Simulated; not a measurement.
# K interstitial in KTaF₆: how the atoms around it move

A K interstitial in KTaF₆, a crystal with space group P4̄c2: charge state −1, in a supercell of 65 atoms whose total spin moment was set to 2 μB. The atoms were relaxed with PBEsol.

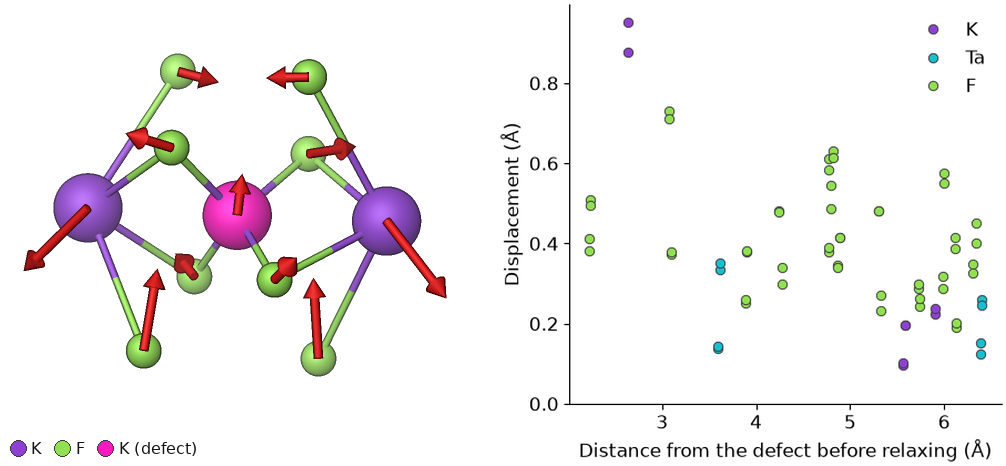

Left: the surroundings of the defect before relaxing, with arrows 2 times as long as the displacements. Right: how far each other atom moves.

The nearest neighbours of the K atom are four F. Their distance from it grows from 2.23 to 2.58 Å on average. Two F from farther out come as near as that, 2.64–2.65 Å away. K itself leaves the site's centre by 0.37 Å. The largest displacement of another atom is 0.95 Å; beyond 5.3 Å, half the shortest distance between a defect and its periodic image, no atom moves by more than 0.58 Å.

Cost of the run (relaxation of atoms, PBEsol, spin-polarised, K9Ta8F48, 65 atoms, charge -1, k-mesh 1×1×1, cutoff 420 eV): 26 min of wall time on 4 threads of Arm Neoverse V2, shared host.
